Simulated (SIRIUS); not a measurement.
```
Pt
1.0
     3.92180    0.00000    0.00000
     0.00000    3.92180    0.00000
     0.00000    0.00000    3.92180
Pt
4
Cartesian
  0.0000 0.0000 0.0000
  1.9609 1.9609 0.0000
  1.9609 0.0000 1.9609
  0.0000 1.9609 1.9609
```

Space group Fm-3m.

Method: SIRIUS, Kohn-Sham DFT of a periodic cell, PBEsol, all-electron FP-LAPW.

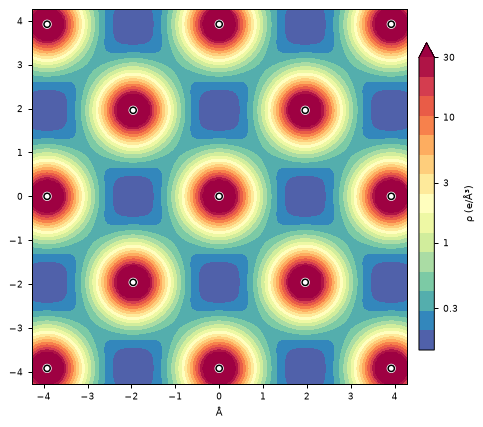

Pt. Total electron density on the (001) plane of the conventional cell. Circles mark the nuclei in the plane (Pt).

The calculation treats all electrons.

What does the map show?

The section cuts through Pt sites. Pt–Pt (2.77 Å): ρ at the midpoint is about 0.38 e/Å³. Between the atoms the lowest density in this plane is 0.14 e/Å³.

Cost: the PBEsol single point behind this took 32 s of wall time on one thread of AMD EPYC 9R45 (Zen 5). The host was shared with other jobs, which can slow a run.
